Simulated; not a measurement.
# HBr (singlet): one geometry, many settings at distance Br1–H2 = 1.702 Å

What do other methods and options give for HBr (singlet) at this geometry, and how long do they take?

Computed with an electronic-structure code, Gaussian basis. Level: the settings change from run to run.

16 further runs of the same task are left out: 13 that didn't finish, 3 set aside as unsound or not needed.

### Step 1. The system

The geometry derives from a PBE0/def2-TZVP stationary point (not a proven minimum). One bond is set to the value named and the two fragments are kept rigid. No spin-orbit coupling is included. The filled d shell of Br may be among the frozen orbitals whatever the setting's name suggests; the logs give the count.

2 atoms, charge 0, spin multiplicity 1.

Atoms are counted from 1 here; the program's logs count them from 0.

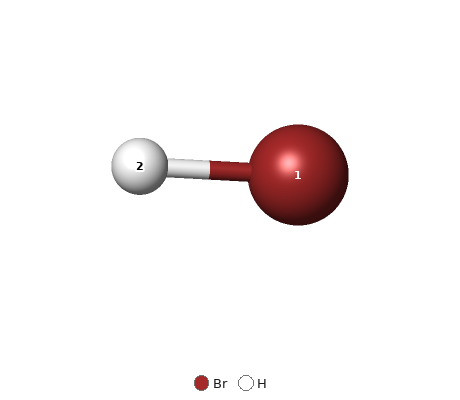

The geometry (bromine red, hydrogen white); atoms are numbered from 1 in the order of the file.

### Step 2. HF/def2-mTZVP

in.yaml

```yaml
crystal:
  periodic: [false, false, false]
  atoms:
    - {symbol: Br, position_ang: [0.000000, 0.000000, 0.000000]}
    - {symbol: H, position_ang: [0.000000, 0.000000, 1.702000]}
basis:
  gaussian: {orbitals: def2-mTZVP}
magnetization: {spin_polarized: true, initial_magnetization: 0}
hamiltonian: {xc: hf}
output: {forces: true, orbitals: {seedname: orbitals}}
```

Command:

```bash
> dft run in.yaml --threads 1 --pin off --events-out ev --progress --plain --max-ram 2393MiB
```

Log:

```text
Functional definition: HF
  name "HF"
  cite "Fock, Z. Phys. 61, 126 (1930) doi:10.1007/BF01340294"
  parent pbe
  exchange = exact_x
  correlation = 0
356 factors; integrals over basis functions are off by at most 4.5e-4 eV
mean field evaluation 1: about -70013.3910 eV, gradient 7.2e0 eV
mean field evaluation 2: about -70013.3978 eV, gradient 7.2e0 eV
mean field evaluation 4: about -70013.9506 eV, gradient 9.1e-1 eV
mean field evaluation 8: about -70013.9603 eV, gradient 1.7e-3 eV
mean field evaluation 16: about -70013.9150 eV, gradient 6.2e-1 eV
mean field evaluation 32: about -70013.9602 eV, gradient 5.2e-2 eV
mean field -70013.96026125 eV, -2572.9655824340 hartree, gradient 1.3e-5 eV, S^2 0.000000; 0 other end points of the search recorded, 0 dependent functions left out
the calculation of the forces begins
reference -70013.96026125 eV, -2572.9655824340 hartree; 18, 18 occupied and 21, 21 virtual orbitals, 356 factors
Total energy: -70013.96026125 eV, -2572.9655824340 hartree
Atom 0 at     0.000000     0.000000     0.000000 Å, force    -0.000000     0.000000     4.081799 eV/Å
Atom 1 at     0.000000     0.000000     1.702000 Å, force     0.000000    -0.000000    -4.081799 eV/Å
Dipole moment:    -0.000000    -0.000000     0.259103 e Å
```

It took 0.45 s on 1 thread of Arm Neoverse V1, shared host.

From the report: ⟨S²⟩ of the determinant 0.000 (pure singlet: 0.00).

### Step 3. BCCD on RHF/STO-3G

in.yaml

```yaml
crystal:
  periodic: [false, false, false]
  atoms:
    - {symbol: Br, position_ang: [0.000000, 0.000000, 0.000000]}
    - {symbol: H, position_ang: [0.000000, 0.000000, 1.702000]}
basis:
  gaussian: {orbitals: STO-3G, point_charges: [{charge: 1.00, position_ang: [2.684, -0.788, -0.111]}]}
magnetization: {spin_polarized: false}
correlation: {method: bccd, electrons: all}
```

Launched as before.

Log, shortened:

```text
Functional definition: HF
  name "HF"
  cite "Fock, Z. Phys. 61, 126 (1930) doi:10.1007/BF01340294"
  parent pbe
[...]
184 factors; integrals over basis functions are off by at most 2.1e-5 eV
[...]
mean field -69258.39568150 eV, -2545.1990962683 hartree, gradient 5.5e-6 eV, S^2 0.000000; 0 other end points of the search recorded, 0 dependent functions left out
reference -69258.39568150 eV, -2545.1990962683 hartree; 18, 18 occupied and 1, 1 virtual orbitals, 184 factors
second order -0.55077645 eV of doubles, -0.00000000 eV of singles
cycle   1  -0.75472765 eV  change   -2.0e-1 eV  update   5.0e-2
[...]
cycle   7  -0.90428544 eV  change    6.0e-6 eV  update   2.2e-5
Total energy: -69259.29996694 eV, -2545.2323281454 hartree
```

It took 0.18 s on 1 thread of Arm Neoverse V1, shared host.

From the report: correlation -0.9043 eV; largest double amplitude 0.19.

### Step 4. CCSDT on RHF/cc-pVDZ

in.yaml

```yaml
crystal:
  periodic: [false, false, false]
  atoms:
    - {symbol: Br, position_ang: [0.000000, 0.000000, 0.000000]}
    - {symbol: H, position_ang: [0.000000, 0.000000, 1.702000]}
basis:
  gaussian: {orbitals: cc-pVDZ}
magnetization: {spin_polarized: false}
correlation: {method: ccsdt, electrons: all}
```

Launched as before.

Log, shortened:

```text
Functional definition: HF
  name "HF"
  cite "Fock, Z. Phys. 61, 126 (1930) doi:10.1007/BF01340294"
  parent pbe
[...]
579 factors; integrals over basis functions are off by at most 1.5e-7 eV
[...]
mean field -70013.30501516 eV, -2572.9415025846 hartree, gradient 3.6e-6 eV, S^2 0.000000; 0 other end points of the search recorded, 0 dependent functions left out
reference -70013.30501516 eV, -2572.9415025846 hartree; 18, 18 occupied and 14, 14 virtual orbitals, 579 factors
second order -4.05971088 eV of doubles, -0.00000000 eV of singles
cycle   1  -4.32767530 eV  change   -2.7e-1 eV  update   4.9e-2
[...]
cycle  10  -4.55874119 eV  change    2.7e-6 eV  update   1.2e-6
Total energy: -70017.86375635 eV, -2573.1090332333 hartree
```

Run time: 7 s. Hardware: 1 thread of Arm Neoverse V1, shared host; peak memory 0.26 GiB.

From the report: correlation -4.5587 eV; T1 0.004; largest double amplitude 0.13.

### Step 5. CCSDT on UHF/cc-pVDZ

in.yaml: that of step 4 with these lines changed.

```diff
@@ -7,3 +7,4 @@
   gaussian: {orbitals: cc-pVDZ}
-magnetization: {spin_polarized: false}
-correlation: {method: ccsdt, electrons: all}
+magnetization: {spin_polarized: true, initial_magnetization: 0}
+correlation: {method: ccsdt, electrons: valence}
+output: {forces: true}
```

Same command.

Log, shortened:

```text
Functional definition: HF
  name "HF"
  cite "Fock, Z. Phys. 61, 126 (1930) doi:10.1007/BF01340294"
  parent pbe
[...]
579 factors; integrals over basis functions are off by at most 1.5e-7 eV
[...]
mean field -70013.30501516 eV, -2572.9415025846 hartree, gradient 1.3e-6 eV, S^2 0.000000; 0 other end points of the search recorded, 0 dependent functions left out
9 core orbitals not correlated: weight in the atoms' cores, before any rotation towards them, 1.000 or more for the frozen orbitals, at most 0.000 for the correlated occupied ones
reference -70013.30501516 eV, -2572.9415025846 hartree; 9, 9 occupied and 14, 14 virtual orbitals, 579 factors
second order -3.84743858 eV of doubles, -0.00000000 eV of singles
cycle   1  -4.14480715 eV  change   -3.0e-1 eV  update   4.8e-2
[...]
cycle  11  -4.36268822 eV  change   -5.4e-7 eV  update   3.1e-7
[...]
Total energy: -70017.66770339 eV, -2573.1018284197 hartree
Atom 0 at     0.000000     0.000000     0.000000 Å, force     0.000000     0.000000     3.657374 eV/Å
Atom 1 at     0.000000     0.000000     1.702000 Å, force     0.000000     0.000000    -3.657374 eV/Å
Dipole moment:     0.000000    -0.000000     0.222378 e Å
```

Wall time 25 s (1 thread of Arm Neoverse V1, shared host); peak memory 0.53 GiB.

From the report: ⟨S²⟩ of the determinant 0.000 (pure singlet: 0.00); correlation -4.3627 eV; T1 0.005; largest double amplitude 0.13.

### Step 6. All runs side by side

```tsv
level	correlated	functions	energy (eV)	time
HF/def2-mTZVP		39	-70013.9603	0.45 s
BCCD on RHF/STO-3G (beside a point charge)	all	19	-69259.3000	0.18 s
CCSDT on RHF/cc-pVDZ	all	32	-70017.8638	7 s
CCSDT on UHF/cc-pVDZ	valence	32	-70017.6677	25 s
```

### Step 7. Outcome

| quantity | value |
| --- | --- |
| runs | 4 |
| quickest | BCCD on RHF/STO-3G (beside a point charge), 0.18 s |
| slowest | CCSDT on UHF/cc-pVDZ, 25 s |

Total energies in different bases, with other cores or another treatment of relativity can't be set against each other. CCSDT on UHF/cc-pVDZ took 136 times as long as BCCD on RHF/STO-3G (beside a point charge); the jobs differ in more than the method.
